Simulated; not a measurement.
## Geometry relaxation of LaTe3 (part 1 of 2)

System: LaTe3 (Cmcm, 8 atoms in the cell).
Method: DFT, PBEsol, plane waves, PAW, no spin polarisation.

The structure derives from a Materials Project entry.

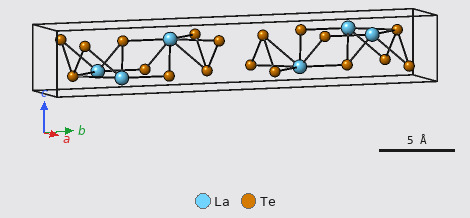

*The structure as given in the input (ball-and-stick view of the cell 2 times as large as that of the calculation, set on its symmetry axes, seen slightly off an axis). An atom can appear more than once, as a periodic image.*

Near neighbours in the periodic cell (some may lie outside the picture): La has 9 Te at 3.28 to 3.46 Å; Te has 2 La at 3.46 Å and 4 Te at 3.14 Å; Te has 5 La at 3.28 to 3.39 Å.

**The input**
```yaml
crystal:
  lattice:
    - [2.2212246, -13.63137887, 0.0]
    - [2.2212246, 13.63137887, 0.0]
    - [0.0, 0.0, 4.4461396]
  atoms:
    - { symbol: La, position: [0.17052654, 0.82947346, 0.75] }
    - { symbol: La, position: [0.82947346, 0.17052654, 0.25] }
    - { symbol: Te, position: [0.92652144, 0.07347856, 0.75] }
    - { symbol: Te, position: [0.07347856, 0.92652144, 0.25] }
    - { symbol: Te, position: [0.57336822, 0.42663178, 0.75] }
    - { symbol: Te, position: [0.42663178, 0.57336822, 0.25] }
    - { symbol: Te, position: [0.2949934, 0.7050066, 0.75] }
    - { symbol: Te, position: [0.7050066, 0.2949934, 0.25] }
basis:
  ecutwfc: 420
kpoints:
  mp_grid: { grid: [10, 10, 10] }
hamiltonian:
  xc: pbesol
scf:
  occupations: { method: gaussian, width: 0.05 }
output:
  forces: true
  eigenvalues: true
  stress: true
relax:
  adjacent_minimum: "off"
  f_tol: 0.005
  max_steps: 80
  cell: { stress_tol: 0.05 }
```

Run on 8 threads of Intel Xeon (Sapphire Rapids), 32 GiB of memory available, shared host.

Launch command:
```bash
dft run input.yaml --threads 8 --pin off --max-ram 14336MiB --backend cpu --events-out ev --progress --plain --runs-dir out
```

**Log**
```
basis.fft_grid_basis auto: the FFT boxes are laid along the combinations [[1, 1, 0], [0, 1, 0], [0, 0, 1]] of the cell's own vectors, 4.442, 13.811 and 4.446 Å long. The dense box has 30×96×30 points. Along the cell's own vectors, as sized, it would have 96×96×30, 3.20 times as many. Of the 8 symmetry operations that the crystal satisfies within crystal.symmetry.tolerance (time reversal apart; of a slab, those that keep its plane) the dense box along the cell's own vectors carries 8, and the one as laid loses 4 of those. basis.fft_grid_basis: typed keeps the cell's own vectors: state it where this run's energies or levels are differenced outside the engine with another run's, or held beside a run that keeps those vectors.
Engine: dft, x86_64-unknown-linux-gnu
Pseudopotentials: kind: paw
Pseudopotential: La, paw, valence charge 11, recommended cutoff 420 eV (normal), La.paw
Pseudopotential: Te, paw, valence charge 16, recommended cutoff 420 eV (normal), Te.paw
Functional definition: PBEsol
  exchange = pbesol_x
  correlation = pbesol_c
Crystal: 8 atoms, lattice volume = 269.244 Å³
Basis set: ecut = 420 eV, 5317 PW (Γ), FFT grids on a1+a2, a2, a3, exchange–correlation on 60×192×60 points (8 copies of the dense FFT grid, shifted against one another)
Bands: 71, of which v1, the nominal top of the filled ones, is band 59 counted from 1 (58 counted from 0)
Symmetry: 8 space group operations
Space group: Cmcm (ITA 63), of the structure as read, at distance tolerance 6.5e-5 Å
k-points: 186 of 1000
Non-local potential: La, projectors of the file, l = 0: 3, l = 1: 2, l = 2: 2, l = 3: 3
Non-local potential: Te, projectors of the file, l = 0: 2, l = 1: 2, l = 2: 2, l = 3: 2
PAW form: soft (Blöchl's): semilocal exchange-correlation on the pseudo side does not see the compensation charge
PAW frozen core: La, regenerated for the run's functional, and the local potential with it (the file was generated under x = pbe(κ = 0.804, μ = 0.2195149727645171), c = pbe(β = 0.06672455060314922))
PAW frozen core: Te, regenerated for the run's functional, and the local potential with it (the file was generated under x = pbe(κ = 0.804, μ = 0.2195149727645171), c = pbe(β = 0.06672455060314922))
PAW one-centre angular grid: La, 590 points (default); XC on 64 Gauss nodes
PAW one-centre angular grid: Te, 590 points (default); XC on 64 Gauss nodes
Initial density: superposition of atomic densities (neutral atoms: chi_scale 0, normalization atom), corrected by the library's trained network
Initial wavefunctions: pseudopotential atomic-orbital guess
Functional: x = pbesol(κ = 0.804, μ = 0.12345679012345678), c = pbesol(β = 0.046)
SCF iter   1: F=—  HF=-53740.225697 eV  |F-HF|=—  |Δ(HF+E_count)|=         —  Δρ=3.86e-3  dr2=2.89e-1  ethr=1.77e-3  ⟨swp⟩=7.1  Hψ=49279  notcnv=0  defer=19
preconditioner: auto → LDOS  [metal: Δε(μ)=0.003 eV  Ē_g=9.095 eV  σ=0.050 eV  W_gap=0.03  n_scr=68 (ndim 8)  ℏωp=16.6 eV  f_vac=0.020  D(μ)=2.52/eV (n_scr^D=4)  β→1.0]
SCF iter   2: F=—  HF=-53740.273410 eV  |F-HF|=—  |Δ(HF+E_count)|=   4.77e-2  Δρ=4.23e-3  dr2=8.85e-1  ethr=2.45e-4  ⟨swp⟩=4.3  Hψ=23976  notcnv=0  defer=1027  recentre
SCF iter   3: F=—  HF=-53740.192466 eV  |F-HF|=—  |Δ(HF+E_count)|=   8.09e-2  Δρ=1.55e-3  dr2=3.51e-2  ethr=2.45e-4  ⟨swp⟩=5.2  Hψ=22201  notcnv=0  defer=1029
SCF iter   4: F=—  HF=-53740.189636 eV  |F-HF|=—  |Δ(HF+E_count)|=   2.83e-3  Δρ=3.42e-4  dr2=1.12e-3  ethr=2.98e-5  ⟨swp⟩=2.2  Hψ=18517  notcnv=0  defer=991
SCF iter   5: F=—  HF=-53740.189413 eV  |F-HF|=—  |Δ(HF+E_count)|=   2.23e-4  Δρ=1.19e-4  dr2=7.46e-5  ethr=9.45e-7  ⟨swp⟩=2.2  Hψ=18662  notcnv=0  defer=991
SCF iter   6: F=—  HF=-53740.189419 eV  |F-HF|=—  |Δ(HF+E_count)|=   6.00e-6  Δρ=5.35e-5  dr2=2.36e-5  ethr=6.32e-8  ⟨swp⟩=2.1  Hψ=23309  notcnv=0  defer=992
SCF iter   7: F=—  HF=-53740.189416 eV  |F-HF|=—  |Δ(HF+E_count)|=   2.36e-6  Δρ=1.17e-5  dr2=1.88e-6  ethr=2.00e-8  ⟨swp⟩=2.0  Hψ=15026  notcnv=0  defer=992
SCF iter   8: F=-53740.189416 eV  HF=-53740.189416 eV  |F-HF|=1.90e-8  |Δ(HF+E_count)|=   8.72e-8  Δρ=3.64e-6  dr2=3.65e-8  ethr=8.47e-11  ⟨swp⟩=12.4  Hψ=71444  notcnv=0
SCF 1 converged in 8 iterations: F = -53740.189416 eV  dr2 = 3.65e-8
  greatest PAW one-centre occupation: 0.998 electrons in one spin orbital (limit 2), on the Te atom at site 5 (counted from 0), in its partial waves of l = 2
relax step   1: F+E_penalty+E_count = -53740.18941624 eV  Δ(F+E_penalty+E_count) = +0.000e0 eV  max|allowed force component| = 1.666e-1 eV/Å  Δτ_max = 0.0000 Å  P = -2.938 GPa  Ω = 269.244 Å³  (8 SCF iters, dr2 threshold 1.00e-7 eV, accepted)
Crystal: 8 atoms, lattice volume = 245.399 Å³
Basis set: ecut = 420 eV, 4793 PW (Γ), FFT grids on a1+a2, a2, a3, exchange–correlation on 60×192×60 points (8 copies of the dense FFT grid, shifted against one another)
Initial density: handed on by an earlier stage of this run
Initial wavefunctions: those handed on with the density
iter 1 solved again at ethr=1.70e-3 eV; its pass at ethr=3.10e-3 eV (dr2=2.01e0 eV) is discarded
SCF iter   1: F=—  HF=-53740.522798 eV  |F-HF|=—  |Δ(HF+E_count)|=         —  Δρ=7.35e-3  dr2=2.04e0  ethr=1.70e-3  ⟨swp⟩=1.9  Hψ=73087  notcnv=0  defer=9
preconditioner: auto → Kerker (q_TF=auto, 2.415 Å⁻¹)  [metal: Δε(μ)=0.031 eV  Ē_g=9.223 eV  σ=0.050 eV  W_gap=0.34  n_scr=68 (ndim 8)  ℏωp=17.4 eV  f_vac=0.002  D(μ)=1.59/eV (n_scr^D=4)]
SCF iter   2: F=—  HF=-53740.406204 eV  |F-HF|=—  |Δ(HF+E_count)|=   1.17e-1  Δρ=4.52e-3  dr2=1.14e0  ethr=1.70e-3  ⟨swp⟩=3.8  Hψ=18395  notcnv=0  defer=118
SCF iter   3: F=—  HF=-53740.298383 eV  |F-HF|=—  |Δ(HF+E_count)|=   1.08e-1  Δρ=1.96e-3  dr2=2.71e-1  ethr=9.68e-4  ⟨swp⟩=4.2  Hψ=18573  notcnv=0  defer=415
SCF iter   4: F=—  HF=-53740.273598 eV  |F-HF|=—  |Δ(HF+E_count)|=   2.48e-2  Δρ=1.41e-3  dr2=3.88e-2  ethr=2.30e-4  ⟨swp⟩=3.5  Hψ=17738  notcnv=0  defer=993
SCF iter   5: F=—  HF=-53740.269195 eV  |F-HF|=—  |Δ(HF+E_count)|=   4.40e-3  Δρ=4.72e-4  dr2=2.00e-3  ethr=3.29e-5  ⟨swp⟩=3.0  Hψ=19329  notcnv=0  defer=982
SCF iter   6: F=—  HF=-53740.269020 eV  |F-HF|=—  |Δ(HF+E_count)|=   1.75e-4  Δρ=1.80e-4  dr2=2.74e-4  ethr=1.70e-6  ⟨swp⟩=2.0  Hψ=16741  notcnv=0  defer=982
SCF iter   7: F=—  HF=-53740.269014 eV  |F-HF|=—  |Δ(HF+E_count)|=   5.40e-6  Δρ=7.63e-5  dr2=3.31e-5  ethr=2.33e-7  ⟨swp⟩=2.7  Hψ=23156  notcnv=0  defer=1197
SCF iter   8: F=—  HF=-53740.269011 eV  |F-HF|=—  |Δ(HF+E_count)|=   3.81e-6  Δρ=2.12e-5  dr2=2.64e-6  ethr=2.80e-8  ⟨swp⟩=3.0  Hψ=23562  notcnv=0  defer=1197
SCF iter   9: F=-53740.269010 eV  HF=-53740.269010 eV  |F-HF|=1.41e-7  |Δ(HF+E_count)|=   2.93e-7  Δρ=5.64e-6  dr2=2.72e-7  ethr=6.78e-10  ⟨swp⟩=17.7  Hψ=76897  notcnv=0
SCF 2 converged in 9 iterations: F = -53740.269010 eV  dr2 = 2.72e-7
  greatest PAW one-centre occupation: 0.999 electrons in one spin orbital (limit 2), on the Te atom at site 5 (counted from 0), in its partial waves of l = 2
relax step   2: F+E_penalty+E_count = -53740.26901010 eV  Δ(F+E_penalty+E_count) = -7.959e-2 eV  max|allowed force component| = 1.474e-1 eV/Å  Δτ_max = 0.0233 Å  P = +2.337 GPa  Ω = 245.399 Å³  energy of the carried Pulay correction = +3.140e-3 eV  (9 SCF iters, dr2 threshold 8.00e-7 eV, accepted)
Crystal: 8 atoms, lattice volume = 250.399 Å³
Basis set: ecut = 420 eV, 4935 PW (Γ), FFT grids on a1+a2, a2, a3, exchange–correlation on 60×192×60 points (8 copies of the dense FFT grid, shifted against one another)
iter 1 solved again at ethr=1.76e-4 eV; its pass at ethr=3.10e-3 eV (dr2=2.08e-1 eV) is discarded
SCF iter   1: F=—  HF=-53740.400483 eV  |F-HF|=—  |Δ(HF+E_count)|=         —  Δρ=5.61e-3  dr2=2.10e-1  ethr=1.76e-4  ⟨swp⟩=3.7  Hψ=67699  notcnv=0  defer=131
preconditioner: auto → Kerker (q_TF=auto, 2.407 Å⁻¹)  [metal: Δε(μ)=0.013 eV  Ē_g=9.444 eV  σ=0.050 eV  W_gap=0.14  n_scr=68 (ndim 8)  ℏωp=17.2 eV  f_vac=0.000  D(μ)=1.63/eV (n_scr^D=4)]
SCF iter   2: F=—  HF=-53740.370738 eV  |F-HF|=—  |Δ(HF+E_count)|=   2.97e-2  Δρ=2.91e-3  dr2=1.04e-1  ethr=1.76e-4  ⟨swp⟩=4.8  Hψ=17958  notcnv=0  defer=82
SCF iter   3: F=—  HF=-53740.354505 eV  |F-HF|=—  |Δ(HF+E_count)|=   1.62e-2  Δρ=6.97e-4  dr2=2.44e-2  ethr=8.80e-5  ⟨swp⟩=4.7  Hψ=20582  notcnv=0  defer=186
SCF iter   4: F=—  HF=-53740.351693 eV  |F-HF|=—  |Δ(HF+E_count)|=   2.81e-3  Δρ=4.04e-4  dr2=5.82e-3  ethr=2.07e-5  ⟨swp⟩=3.5  Hψ=16551  notcnv=0  defer=449
SCF iter   5: F=—  HF=-53740.351153 eV  |F-HF|=—  |Δ(HF+E_count)|=   5.40e-4  Δρ=1.86e-4  dr2=2.96e-4  ethr=4.93e-6  ⟨swp⟩=2.4  Hψ=15733  notcnv=0  defer=449
SCF iter   6: F=—  HF=-53740.351152 eV  |F-HF|=—  |Δ(HF+E_count)|=   1.23e-6  Δρ=7.06e-5  dr2=7.78e-5  ethr=2.51e-7  ⟨swp⟩=2.7  Hψ=21618  notcnv=0  defer=448
SCF iter   7: F=—  HF=-53740.351143 eV  |F-HF|=—  |Δ(HF+E_count)|=   8.92e-6  Δρ=3.22e-5  dr2=1.56e-5  ethr=6.59e-8  ⟨swp⟩=2.0  Hψ=15279  notcnv=0  defer=446
SCF iter   8: F=—  HF=-53740.351142 eV  |F-HF|=—  |Δ(HF+E_count)|=   1.28e-6  Δρ=1.40e-5  dr2=1.18e-6  ethr=1.32e-8  ⟨swp⟩=2.6  Hψ=20131  notcnv=0  defer=449
SCF iter   9: F=-53740.351141 eV  HF=-53740.351141 eV  |F-HF|=1.13e-7  |Δ(HF+E_count)|=   1.67e-7  Δρ=5.25e-6  dr2=2.33e-7  ethr=6.78e-10  ⟨swp⟩=16.3  Hψ=79082  notcnv=0
the search or the solves at the SCF's close seem to have found levels that the self-consistency loop had missed (the run counts 1). By its estimate they hold under 1e-12 electrons; where the run keeps them, the occupations were computed again with them
SCF 3 converged in 9 iterations: F = -53740.351141 eV  dr2 = 2.33e-7
relax step   3: F+E_penalty+E_count = -53740.35114131 eV  Δ(F+E_penalty+E_count) = -8.213e-2 eV  max|allowed force component| = 3.012e-2 eV/Å  Δτ_max = 0.1088 Å  P = -0.166 GPa  Ω = 250.399 Å³  energy of the carried Pulay correction = +2.458e-3 eV  (9 SCF iters, dr2 threshold 8.00e-7 eV, accepted)
Crystal: 8 atoms, lattice volume = 249.958 Å³
Basis set: ecut = 420 eV, 4911 PW (Γ), FFT grids on a1+a2, a2, a3, exchange–correlation on 60×192×60 points (8 copies of the dense FFT grid, shifted against one another)
iter 1 solved again at ethr=1.78e-6 eV; its pass at ethr=3.10e-3 eV (dr2=2.10e-3 eV) is discarded
SCF iter   1: F=—  HF=-53740.352776 eV  |F-HF|=—  |Δ(HF+E_count)|=         —  Δρ=5.19e-4  dr2=2.25e-3  ethr=1.78e-6  ⟨swp⟩=2.2  Hψ=58010  notcnv=0
preconditioner: auto → Kerker (q_TF=auto, 2.407 Å⁻¹)  [metal: Δε(μ)=0.019 eV  Ē_g=9.365 eV  σ=0.050 eV  W_gap=0.21  n_scr=68 (ndim 8)  ℏωp=17.3 eV  f_vac=0.000  D(μ)=1.11/eV (n_scr^D=2)]
SCF iter   2: F=—  HF=-53740.352505 eV  |F-HF|=—  |Δ(HF+E_count)|=   2.72e-4  Δρ=2.79e-4  dr2=1.13e-3  ethr=1.78e-6  ⟨swp⟩=1.1  Hψ=13233  notcnv=0
SCF iter   3: F=—  HF=-53740.352341 eV  |F-HF|=—  |Δ(HF+E_count)|=   1.63e-4  Δρ=6.55e-5  dr2=2.31e-4  ethr=9.61e-7  ⟨swp⟩=2.0  Hψ=14945  notcnv=0
SCF iter   4: F=—  HF=-53740.352345 eV  |F-HF|=—  |Δ(HF+E_count)|=   3.75e-6  Δρ=4.31e-5  dr2=4.86e-5  ethr=1.96e-7  ⟨swp⟩=2.0  Hψ=14550  notcnv=0
SCF iter   5: F=—  HF=-53740.352340 eV  |F-HF|=—  |Δ(HF+E_count)|=   4.94e-6  Δρ=1.77e-5  dr2=3.92e-6  ethr=4.12e-8  ⟨swp⟩=2.0  Hψ=14999  notcnv=0
SCF iter   6: F=—  HF=-53740.352339 eV  |F-HF|=—  |Δ(HF+E_count)|=   4.80e-7  Δρ=7.32e-6  dr2=7.53e-7  ethr=3.32e-9  ⟨swp⟩=2.6  Hψ=20907  notcnv=0
SCF iter   7: F=-53740.352339 eV  HF=-53740.352339 eV  |F-HF|=9.26e-8  |Δ(HF+E_count)|=   7.63e-8  Δρ=3.14e-6  dr2=1.34e-7  ethr=2.36e-10  ⟨swp⟩=14.0  Hψ=75703  notcnv=0
SCF 4 converged in 7 iterations: F = -53740.352339 eV  dr2 = 1.34e-7
relax step   4: F+E_penalty+E_count = -53740.35233926 eV  Δ(F+E_penalty+E_count) = -1.198e-3 eV  max|allowed force component| = 1.238e-2 eV/Å  Δτ_max = 0.0096 Å  P = -0.029 GPa  Ω = 249.958 Å³  energy of the carried Pulay correction = +2.518e-3 eV  (7 SCF iters, dr2 threshold 2.79e-7 eV, accepted)
Crystal: 8 atoms, lattice volume = 249.686 Å³
iter 1 solved again at ethr=2.94e-7 eV; its pass at ethr=3.10e-3 eV (dr2=3.47e-4 eV) is discarded
SCF iter   1: F=—  HF=-53740.352482 eV  |F-HF|=—  |Δ(HF+E_count)|=         —  Δρ=1.75e-4  dr2=4.06e-4  ethr=2.94e-7  ⟨swp⟩=2.2  Hψ=55254  notcnv=0
preconditioner: auto → Kerker (q_TF=auto, 2.408 Å⁻¹)  [metal: Δε(μ)=0.018 eV  Ē_g=9.373 eV  σ=0.050 eV  W_gap=0.19  n_scr=68 (ndim 8)  ℏωp=17.3 eV  f_vac=0.000  D(μ)=1.08/eV (n_scr^D=2)]
SCF iter   2: F=—  HF=-53740.352445 eV  |F-HF|=—  |Δ(HF+E_count)|=   3.65e-5  Δρ=9.99e-5  dr2=2.02e-4  ethr=2.94e-7  ⟨swp⟩=1.0  Hψ=13209  notcnv=0
SCF iter   3: F=—  HF=-53740.352422 eV  |F-HF|=—  |Δ(HF+E_count)|=   2.31e-5  Δρ=2.24e-5  dr2=2.71e-5  ethr=1.71e-7  ⟨swp⟩=2.0  Hψ=15887  notcnv=0
SCF iter   4: F=—  HF=-53740.352433 eV  |F-HF|=—  |Δ(HF+E_count)|=   1.07e-5  Δρ=1.40e-5  dr2=7.67e-6  ethr=2.30e-8  ⟨swp⟩=2.0  Hψ=14074  notcnv=0
SCF iter   5: F=—  HF=-53740.352445 eV  |F-HF|=—  |Δ(HF+E_count)|=   1.28e-5  Δρ=7.13e-6  dr2=4.94e-7  ethr=6.50e-9  ⟨swp⟩=2.0  Hψ=15556  notcnv=0
SCF iter   6: F=—  HF=-53740.352445 eV  |F-HF|=—  |Δ(HF+E_count)|=   7.32e-8  Δρ=2.62e-6  dr2=7.86e-8  ethr=4.19e-10  ⟨swp⟩=2.0  Hψ=17007  notcnv=0
SCF iter   7: F=-53740.352445 eV  HF=-53740.352445 eV  |F-HF|=4.46e-9  |Δ(HF+E_count)|=   9.71e-9  Δρ=1.02e-6  dr2=7.23e-9  ethr=1.40e-11  ⟨swp⟩=12.9  Hψ=73845  notcnv=0
SCF 5 converged in 7 iterations: F = -53740.352445 eV  dr2 = 7.23e-9
relax step   5: F+E_penalty+E_count = -53740.35244536 eV  Δ(F+E_penalty+E_count) = -1.061e-4 eV  max|allowed force component| = 9.361e-3 eV/Å  Δτ_max = 0.0038 Å  P = +0.001 GPa  Ω = 249.686 Å³  energy of the carried Pulay correction = +2.554e-3 eV  (7 SCF iters, dr2 threshold 1.65e-8 eV, accepted)
Crystal: 8 atoms, lattice volume = 249.689 Å³
iter 1 solved again at ethr=3.19e-8 eV; its pass at ethr=3.10e-3 eV (dr2=3.77e-5 eV) is discarded
SCF iter   1: F=—  HF=-53740.352450 eV  |F-HF|=—  |Δ(HF+E_count)|=         —  Δρ=5.70e-5  dr2=4.30e-5  ethr=3.19e-8  ⟨swp⟩=2.4  Hψ=46959  notcnv=0
preconditioner: auto → Kerker (q_TF=auto, 2.408 Å⁻¹)  [metal: Δε(μ)=0.018 eV  Ē_g=9.376 eV  σ=0.050 eV  W_gap=0.20  n_scr=68 (ndim 8)  ℏωp=17.3 eV  f_vac=0.000  D(μ)=1.08/eV (n_scr^D=2)]
SCF iter   2: F=—  HF=-53740.352465 eV  |F-HF|=—  |Δ(HF+E_count)|=   1.51e-5  Δρ=3.24e-5  dr2=2.32e-5  ethr=3.19e-8  ⟨swp⟩=1.0  Hψ=13206  notcnv=0
SCF iter   3: F=—  HF=-53740.352462 eV  |F-HF|=—  |Δ(HF+E_count)|=   3.25e-6  Δρ=8.85e-6  dr2=3.57e-6  ethr=1.97e-8  ⟨swp⟩=2.0  Hψ=14812  notcnv=0
SCF iter   4: F=—  HF=-53740.352474 eV  |F-HF|=—  |Δ(HF+E_count)|=   1.21e-5  Δρ=5.55e-6  dr2=8.24e-7  ethr=3.02e-9  ⟨swp⟩=1.8  Hψ=13802  notcnv=0
SCF iter   5: F=—  HF=-53740.352474 eV  |F-HF|=—  |Δ(HF+E_count)|=   9.69e-8  Δρ=1.91e-6  dr2=4.62e-8  ethr=6.98e-10  ⟨swp⟩=2.0  Hψ=15293  notcnv=0
SCF iter   6: F=—  HF=-53740.352474 eV  |F-HF|=—  |Δ(HF+E_count)|=   2.07e-9  Δρ=8.06e-7  dr2=5.52e-9  ethr=4.64e-12  ⟨swp⟩=10.3  Hψ=73665  notcnv=0
SCF iter   7: F=-53740.352474 eV  HF=-53740.352474 eV  |F-HF|=7.86e-10  |Δ(HF+E_count)|=  5.82e-10  Δρ=3.29e-7  dr2=1.20e-9  ethr=4.64e-12  ⟨swp⟩=4.3  Hψ=46537  notcnv=0
SCF 6 converged in 7 iterations: F = -53740.352474 eV  dr2 = 1.20e-9
relax step   6: F+E_penalty+E_count = -53740.35247397 eV  Δ(F+E_penalty+E_count) = -2.861e-5 eV  max|allowed force component| = 1.004e-3 eV/Å  Δτ_max = 0.0020 Å  P = -0.003 GPa  Ω = 249.689 Å³  energy of the carried Pulay correction = +2.554e-3 eV  (7 SCF iters, dr2 threshold 5.48e-9 eV, accepted)
Basis set: ecut = 420 eV, 4911 PW (Γ), FFT grids on a1+a2, a2, a3, exchange–correlation on 60×180×60 points (8 copies of the dense FFT grid, shifted against one another)
Initial wavefunctions: pseudopotential atomic-orbital guess (no wavefunctions were taken with the density)
iter 1 solved again at ethr=4.29e-7 eV; its pass at ethr=3.10e-3 eV (dr2=5.06e-4 eV) is discarded
SCF iter   1: F=—  HF=-53740.350067 eV  |F-HF|=—  |Δ(HF+E_count)|=         —  Δρ=5.83e-5  dr2=1.25e-6  ethr=4.29e-7  ⟨swp⟩=4.1  Hψ=85916  notcnv=0
SCF iter   2: F=—  HF=-53740.350055 eV  |F-HF|=—  |Δ(HF+E_count)|=   1.14e-5  Δρ=2.99e-5  dr2=3.78e-7  ethr=1.06e-9  ⟨swp⟩=2.7  Hψ=24509  notcnv=0
SCF iter   3: F=—  HF=-53740.350056 eV  |F-HF|=—  |Δ(HF+E_count)|=   2.77e-7  Δρ=6.09e-6  dr2=3.38e-8  ethr=3.20e-10  ⟨swp⟩=2.0  Hψ=24160  notcnv=0
SCF iter   4: F=—  HF=-53740.350056 eV  |F-HF|=—  |Δ(HF+E_count)|=   3.37e-9  Δρ=6.44e-7  dr2=1.25e-9  ethr=2.86e-11  ⟨swp⟩=2.0  Hψ=17129  notcnv=0
SCF iter   5: F=—  HF=-53740.350056 eV  |F-HF|=—  |Δ(HF+E_count)|=  4.66e-10  Δρ=1.31e-7  dr2=1.08e-10  ethr=1.06e-12  ⟨swp⟩=3.0  Hψ=24690  notcnv=0
SCF iter   6: F=-53740.350056 eV  HF=-53740.350056 eV  |F-HF|=2.91e-11  |Δ(HF+E_count)|=  7.28e-12  Δρ=3.58e-8  dr2=2.58e-11  ethr=1.00e-12  ⟨swp⟩=6.9  Hψ=47398  notcnv=0
SCF 7 converged in 6 iterations: F = -53740.350056 eV  dr2 = 2.58e-11
relax step   7: F+E_penalty+E_count = -53740.35005561 eV  Δ(F+E_penalty+E_count) = +2.418e-3 eV  max|allowed force component| = 9.916e-4 eV/Å  Δτ_max = 0.0000 Å  P = -0.005 GPa  Ω = 249.689 Å³  stress off target by 8.53e-3 GPa  SCF on the basis re-selected at this cell (its energy is not comparable with the rows above)  (6 SCF iters)
```

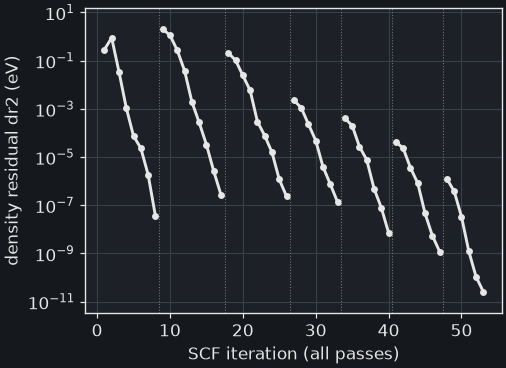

*Convergence of the self-consistent field: density residual dr2 against the SCF iteration. The dotted lines part the SCF passes of the relaxation: geometry steps, rejected trials and re-solves on a re-selected basis.*

The 7 passes take 6 to 9 iterations each, 53 in all.

Timing: the run behind this (8 atoms in its input) needed 2.6 min (wall time) on 8 threads of Intel Xeon Platinum 8488C (Sapphire Rapids). The machine was shared, so the time is rough. The program was a development build.
